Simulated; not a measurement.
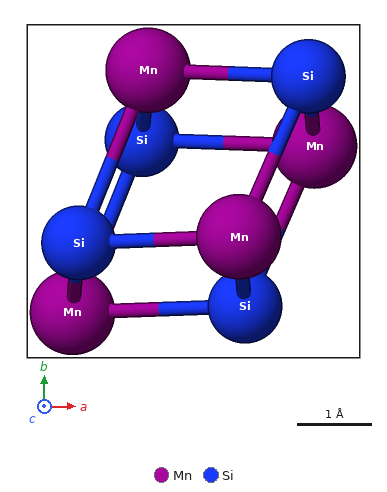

Fig. 1: The structure (ball-and-stick view of the cell of the calculation, along the c axis).

**Single-point calculation, with input and output: MnSi**

MnSi (8 atoms in the cell), computed with DFT PBE, scalar-relativistic, plane waves, PAW, spin-polarised.

The structure derives from an entry of the Crystallography Open Database. Figures and captions count atoms from 1; the log counts them from 0 in places.

## Output
```
Warning: checkpoint.read: spin seed differs: saved 0bb70342412f…, current dbc59de48047…; the loaded state replaces the seed-built initial guess (but the starting_ns of a DFT+U solve that opens without the state's occupation matrices), so the run may converge into the producing seed's basin, or, where the symmetry group that follows from this deck's starting moments and starting_ns does not hold the saved magnetisation, lose that magnetisation at its first build. Where atoms have moved since the state was saved, this difference can also decide whether moments are moved with them. A self-consistent run of this deck without the state starts from its starting moments and, under a DFT+U term, its starting_ns
Engine: dft, aarch64-unknown-linux-gnu
Pseudopotentials: kind: paw
Pseudopotential: Mn, paw, valence charge 15, recommended cutoff 420 eV (normal), Mn.paw
Pseudopotential: Si, paw, valence charge 4, recommended cutoff 420 eV (normal), Si.paw
Functional definition: PBE
  parameter kappa = 0.804
  parameter beta = 0.06672455060314922
  exchange = pbe_x(kappa = kappa, mu = beta*pi^2/3)
  correlation = pbe_c(beta = beta)
Crystal: 8 atoms, lattice volume = 92.235 Å³
Basis set: ecut = 420 eV, 1839 PW (Γ), exchange–correlation on 64×64×64 points (8 copies of the dense FFT grid, shifted against one another)
Bands: 49, of which v1, the nominal top of the filled ones, is band 38 counted from 1 (37 counted from 0)
Symmetry: 12 space group operations
Space group: P213 (ITA 198), of the structure as read, at distance tolerance 4.5e-5 Å
Magnetic group: BNS 198.9 (UNI 1511), of the structure as read, at distance tolerance 4.5e-5 Å
k-points: 45 of 512 (time reversal used)
Non-local potential: Mn, projectors of the file, l = 0: 3, l = 1: 2, l = 2: 3, l = 3: 1
Non-local potential: Si, projectors of the file, l = 0: 2, l = 1: 2, l = 2: 2
PAW form: soft (Blöchl's): semilocal exchange-correlation on the pseudo side does not see the compensation charge
PAW one-centre angular grid: Mn, 590 points (default); XC on 64 Gauss nodes
PAW one-centre angular grid: Si, 110 points (default); XC on 64 Gauss nodes
Initial density: read from a saved state, or passed on in memory by an earlier SCF of this step, an earlier step, the calling program or the single point that the run made first
Stability of the state it starts from, as read at its close in the collinear treatment: not read negative (Ritz values of 1 − χ₀K, real part plus size of imaginary part, from 0.20 to 0.58, by its mixing steps under the symmetry group of the SCF that read it); its run was given moments
Starting moments: Σ|m| = 4.4 μB on 4 of 8 sites; this step starts from the density that it was given
Initial wavefunctions: pseudopotential atomic-orbital guess
Functional: x = pbe(κ = 0.804, μ = 0.2195149727645171), c = pbe(β = 0.06672455060314922)
iter 1 solved again at ethr=6.63e-7 eV; its pass at ethr=3.10e-3 eV (dr2=5.04e-4 eV) is discarded
SCF iter   1: F=—  HF=-18142.310704 eV  |F-HF|=—  |Δ(HF+E_count)|=         —  Δρ=9.58e-4 (↑8.55e-4 ↓9.58e-4)  dr2=1.69e-5  dr2_m=6.90e-4  M=3.920 μB ∫|m|=4.544 μB  β_m=0.30  ethr=6.63e-7  ⟨swp⟩=3.0  Hψ=27220  notcnv=0
preconditioner: auto → Kerker (q_TF=auto, 2.642 Å⁻¹)  [metal: Δε(μ)=0.055 eV  Ē_g=6.078 eV  σ=0.050 eV  W_gap=0.27  n_scr=26 (ndim 8)  ℏωp=25.6 eV  f_vac=0.000  D(μ)=3.85/eV (n_scr^D=26)]
spin=Collinear: Kerker preconditioning applied to the charge; magnetization (m = ρ↑ − ρ↓) channel mixes plain (no charge-response kernel on spin).
SCF iter   2: F=—  HF=-18142.310791 eV  |F-HF|=—  |Δ(HF+E_count)|=   8.67e-5  Δρ=7.48e-4 (↑7.36e-4 ↓7.48e-4)  dr2=4.43e-6  dr2_m=4.63e-4  M=3.916 μB ∫|m|=4.538 μB  β_m=0.51  ethr=2.23e-8  ⟨swp⟩=1.9  Hψ=6177  notcnv=0
SCF iter   3: F=—  HF=-18142.310965 eV  |F-HF|=—  |Δ(HF+E_count)|=   1.74e-4  Δρ=3.77e-4 (↑5.79e-5 ↓3.77e-4)  dr2=1.02e-4  dr2_m=3.45e-5  M=3.903 μB ∫|m|=4.518 μB  β_m=0.48  ethr=5.83e-9  ⟨swp⟩=2.5  Hψ=8500  notcnv=0
SCF iter   4: F=—  HF=-18142.310963 eV  |F-HF|=—  |Δ(HF+E_count)|=   2.69e-6  Δρ=5.49e-5 (↑5.49e-5 ↓4.85e-5)  dr2=4.36e-7  dr2_m=2.03e-6  M=3.899 μB ∫|m|=4.509 μB  β_m=0.74  ethr=5.83e-9  ⟨swp⟩=2.4  Hψ=8167  notcnv=0
SCF iter   5: F=—  HF=-18142.310965 eV  |F-HF|=—  |Δ(HF+E_count)|=   2.21e-6  Δρ=2.36e-5 (↑2.36e-5 ↓1.95e-5)  dr2=7.17e-8  dr2_m=3.65e-7  M=3.898 μB ∫|m|=4.508 μB  β_m=0.87  ethr=1.32e-10  ⟨swp⟩=3.7  Hψ=17171  notcnv=0
SCF iter   6: F=-18142.310965 eV  HF=-18142.310965 eV  |F-HF|=6.26e-10  |Δ(HF+E_count)|=   4.77e-7  Δρ=3.32e-6 (↑1.62e-6 ↓3.32e-6)  dr2=5.02e-9  dr2_m=3.74e-9  M=3.898 μB ∫|m|=4.506 μB  ethr=9.44e-11  ⟨swp⟩=4.9  Hψ=17161  notcnv=0
SCF 1 converged in 6 iterations: F = -18142.310965 eV  dr2 = 5.02e-9
  greatest PAW one-centre occupation: 1.000 electrons in one spin orbital (limit 2), on the Mn atom at site 3 (counted from 0), in its partial waves of l = 0
```

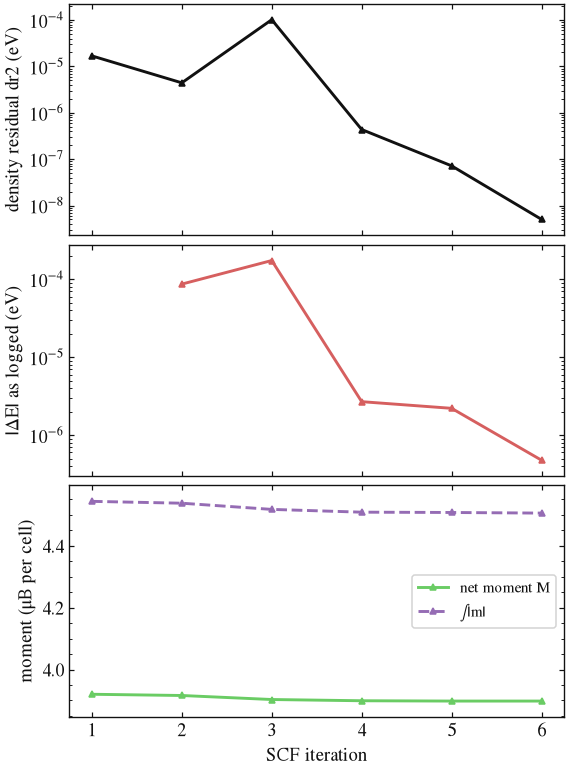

Fig. 2: Convergence of the self-consistent field: density residual dr2, size of the energy change and magnetic moment against the SCF iteration. The residual comes down, with one marked jump up, by a factor of about 25, at step 3. The net moment stays at 3.9 μB per cell.

```
NSCF: frozen V_eff on 45 k-points
Exchange couplings: 0 of 2 parts done
Exchange couplings: 1 of 2 parts done
Exchange couplings: 0 of 7 parts done
Exchange couplings: 1 of 7 parts done
Exchange couplings: 2 of 7 parts done
Exchange couplings: 3 of 7 parts done
Exchange couplings: 4 of 7 parts done
Exchange couplings: 5 of 7 parts done
Exchange couplings: 6 of 7 parts done
SCF converged after 6 iterations
Magnetization: 3.8982 μB (39.9491 up, 36.0509 down)
Absolute magnetization: 4.5068 μB (∫|ρ↑−ρ↓|, with the PAW one-centre terms)
Spin contamination: 0.0677 ħ² per cell (⟨S²⟩ above its minimum at these occupations)
Per-site moments (μB) at R_I (Å): [(0.9825342007718184, 0.9400395199435693), (0.9825342007718171, 0.940039519943569), (0.9825342007718171, 0.940039519943569), (0.982534200771817, 0.940039519943569), (-0.038248778562343974, 0.9400395199435693), (-0.038248778562344245, 0.940039519943569), (-0.03824877856234414, 0.940039519943569), (-0.03824877856234393, 0.940039519943569)]
Free energy (F): -18142.310965 eV
Harris-Foulkes:  -18142.310965 eV  (|F-HF|=6.26e-10)
Internal energy: -18142.275963 eV  (E = F + TS)
E sigma→0 (E₀):  -18142.293464 eV
Entropy (-TS):   -0.035003 eV (-4.375 meV/atom)
Fermi energy:    16.077487 eV
--- Per-component energies (eV) ---
  E_band       = -718.331664
  E_kinetic    = 1419.991092
  E_local      = -8537.676502  (includes V_loc(G=0)·N_el)
  E_nonlocal   = 1051.918826
  E_hartree    = 3668.081502
  E_xc         = -692.355097
  E_vxc        = -792.015916  (∫ρ·V_xc dr)
  E_paw        = -7245.290226  (= ΣΔE_a)
  E_vpaw       = -1196.705177  (= ΣTr[D̂ρ^β])
  E_aug_tail   = -0.000012  (compensation charges beyond the density's cutoff)
  E_ewald      = -7806.945547
  E_smearing   = -0.035003  (= −TS)
  E_closure    = 0.000000  (closes the sum)
  Σ components = -18142.310965   (vs F -18142.310965, Δ=0.00e0)
--- Forces (eV/Å), atoms counted from 1 ---
  atom   1  Mn     0.00308946     0.00308946     0.00308946
  atom   2  Mn    -0.00308946    -0.00308946     0.00308946
  atom   3  Mn     0.00308946    -0.00308946    -0.00308946
  atom   4  Mn    -0.00308946     0.00308946    -0.00308946
  atom   5  Si     0.00008029     0.00008029     0.00008029
  atom   6  Si    -0.00008029    -0.00008029     0.00008029
  atom   7  Si     0.00008029    -0.00008029    -0.00008029
  atom   8  Si    -0.00008029     0.00008029    -0.00008029
  max |Σ_I F_I| component: 4.16e-17 eV/Å
--- Stress (GPa, compression-positive) ---
       -0.079346       0.000000      -0.000000
        0.000000      -0.079346      -0.000000
       -0.000000       0.000000      -0.079346
  P = ⅓ Tr σ = -0.0793 GPa (-0.793 kbar)
--- Band table (eV; the first three rows and the last of 90) ---
  k-point 0 ↑: bands = ["-63.4348", "-63.4082", "-63.4082", "-63.4082", "-32.2904", "-32.2904", "-32.2904", "-32.2160", "-32.2160", "-32.2106", "-32.2106", "-32.2106", "-32.1213", "-32.1213", "-32.1213", "-32.0601", "3.1722", "8.2320", "8.2320", "8.2320", "11.1522", "11.1522", "11.1522", "12.5149", "12.5149", "12.5149", "13.0456", "13.3372", "13.3372", "13.6052", "13.6052", "13.6052", "14.1438", "14.1438", "14.1438", "15.6990", "15.6990", "15.6990", "15.7646", "15.7646", "16.8554", "16.8554", "16.8554", "19.0688", "19.0688", "19.0688", "19.8028", "19.8028", "20.2565"]
  k-point 1 ↑: bands = ["-63.4340", "-63.4113", "-63.4080", "-63.4061", "-32.3021", "-32.2934", "-32.2762", "-32.2193", "-32.2189", "-32.2131", "-32.2099", "-32.2013", "-32.1233", "-32.1218", "-32.1176", "-32.0623", "3.2856", "7.5313", "8.2936", "8.7688", "10.6828", "11.2250", "11.6476", "11.9659", "12.2852", "13.0240", "13.1065", "13.3326", "13.4338", "13.5862", "13.6229", "13.6569", "13.9997", "14.1389", "14.3463", "15.5373", "15.5484", "15.7361", "15.7684", "15.9309", "16.6495", "16.8161", "17.1431", "18.6584", "18.8859", "19.1465", "19.3092", "19.9559", "20.4241"]
  k-point 2 ↑: bands = ["-63.4318", "-63.4152", "-63.4073", "-63.4051", "-32.3099", "-32.3001", "-32.2608", "-32.2255", "-32.2243", "-32.2114", "-32.2062", "-32.1943", "-32.1244", "-32.1232", "-32.1111", "-32.0686", "3.6212", "6.6677", "8.4741", "9.1948", "10.3547", "11.3676", "11.5230", "11.8901", "12.1492", "12.8035", "13.3963", "13.4901", "13.5650", "13.5875", "13.6900", "13.7051", "14.0693", "14.0887", "14.4576", "15.2443", "15.4495", "15.6473", "15.7868", "16.0632", "16.4675", "16.7023", "17.5905", "18.3605", "18.5622", "18.7582", "19.1011", "20.2241", "20.7107"]
  k-point 44 ↓: bands = ["-62.2937", "-62.2937", "-62.2937", "-62.2937", "-31.2762", "-31.2762", "-31.2762", "-31.2762", "-31.0636", "-31.0636", "-31.0636", "-31.0636", "-30.9631", "-30.9631", "-30.9631", "-30.9631", "7.1194", "7.1194", "7.1194", "7.1194", "9.9097", "9.9097", "9.9097", "9.9097", "13.9045", "13.9045", "13.9045", "13.9045", "14.1723", "14.1723", "14.1723", "14.1723", "16.1314", "16.1314", "16.1314", "16.1314", "16.3050", "16.3050", "16.3050", "16.3050", "17.3457", "17.3457", "17.3457", "17.3457", "21.4483", "21.4483", "21.4483", "21.4483", "22.2894"]
--- Löwdin populations: 8 sites ---
  site symbol       q [e]    m [muB]
     0     Mn     14.6802     1.0719
     1     Mn     14.6802     1.0719
     2     Mn     14.6802     1.0719
     3     Mn     14.6802     1.0719
     4     Si      4.0834    -0.0958
     5     Si      4.0834    -0.0958
     6     Si      4.0834    -0.0958
     7     Si      4.0834    -0.0958
  spilling = 0.012438 (of n_electrons = 76.000000)
```

## File populations.tsv
```
# site	symbol	l	j	q_up	q_dn
# orbitals = lowdin
# n_electrons = 76.000000
# spilling = 0.012438
0	Mn	0_3S	-	0.997979	0.998091
0	Mn	0_4S	-	0.233868	0.235822
0	Mn	1_3P	-	2.995452	2.995565
0	Mn	2_3D	-	3.648758	2.574693
1	Mn	0_3S	-	0.997979	0.998091
1	Mn	0_4S	-	0.233868	0.235822
1	Mn	1_3P	-	2.995452	2.995565
1	Mn	2_3D	-	3.648758	2.574693
2	Mn	0_3S	-	0.997979	0.998091
2	Mn	0_4S	-	0.233868	0.235822
2	Mn	1_3P	-	2.995452	2.995565
2	Mn	2_3D	-	3.648758	2.574693
3	Mn	0_3S	-	0.997979	0.998091
3	Mn	0_4S	-	0.233868	0.235822
3	Mn	1_3P	-	2.995452	2.995565
3	Mn	2_3D	-	3.648758	2.574693
4	Si	0_3S	-	0.621056	0.639552
4	Si	1_3P	-	1.372749	1.450093
5	Si	0_3S	-	0.621056	0.639552
5	Si	1_3P	-	1.372749	1.450093
6	Si	0_3S	-	0.621056	0.639552
6	Si	1_3P	-	1.372749	1.450093
7	Si	0_3S	-	0.621056	0.639552
7	Si	1_3P	-	1.372749	1.450093
```

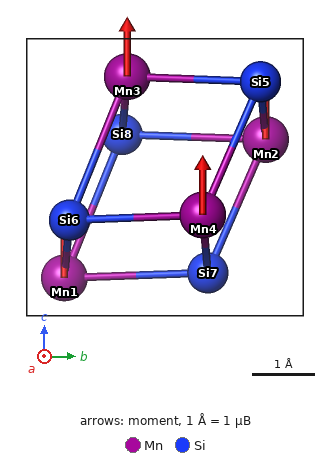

Fig. 3: Magnetic moments of the sites as red arrows (ball-and-stick view of the cell of the calculation, along the a axis; atoms are numbered from 1 in the order of the input); small moments hardly show. The run is collinear, so the axis drawn is arbitrary. Site moments: all 4 Mn atoms (0.98 μB). They are counted near the atoms and needn't add up to the moment of the cell.

The run was set up as follows.

## Input
```yaml
crystal:
  lattice:
    - [4.5181925599, 0.0, 0.0]
    - [0.0, 4.5181925599, 0.0]
    - [0.0, 0.0, 4.5181925599]
  atoms:
    - { symbol: Mn, position: [0.1363674735, 0.1363674735, 0.1363674735], spin: 1.1 }
    - { symbol: Mn, position: [0.3636325265, 0.8636325265, 0.6363674735], spin: 1.1 }
    - { symbol: Mn, position: [0.6363674735, 0.3636325265, 0.8636325265], spin: 1.1 }
    - { symbol: Mn, position: [0.8636325265, 0.6363674735, 0.3636325265], spin: 1.1 }
    - { symbol: Si, position: [0.8451638359, 0.8451638359, 0.8451638359] }
    - { symbol: Si, position: [0.6548361641, 0.1548361641, 0.3451638359] }
    - { symbol: Si, position: [0.3451638359, 0.6548361641, 0.1548361641] }
    - { symbol: Si, position: [0.1548361641, 0.3451638359, 0.6548361641] }
basis:
  ecutwfc: 420
  ecutrho_ratio: 4
kpoints:
  mp_grid: { grid: [8, 8, 8] }
hamiltonian:
  xc: pbe
scf:
  occupations: { method: fermi_dirac, width: 0.05 }
  lower_state_search: "off"
output:
  forces: true
  stress: true
  eigenvalues: true
  populations: true
  eigenstates:
    nscf_kmesh: { grid: [8, 8, 8] }
    top_band: c60
    exchange_couplings: { magnetic: [{ species: Mn }] }
magnetization:
  spin_polarized: true
checkpoint:
  read: start.run
  write: ck
  compress: false
  write_wavefunctions: false
  write_every: 100000
```

Run as:
```bash
dft run input.yaml --threads 4 --pin off --max-ram 10240MiB --backend cpu --events-out ev --progress --plain --runs-dir out
```

## Summary

```tsv
quantity	value
outcome	converged
space group (tolerance 0.01 Å)	P2₁3 (198)
electrons treated	76
free energy	−18142.3110 eV
Fermi energy	16.077 eV
gap on the k-point mesh	none (metallic)
net moment of the cell	3.90 μB
integrated absolute moment	4.51 μB
pressure	−0.08 GPa
largest force (length of the vector)	0.005 eV/Å
hardware	4 threads of Arm Neoverse V2, 24 GiB of memory available, shared host
wall time	16 min (CPU time 64 min)
peak memory	2 GiB
```
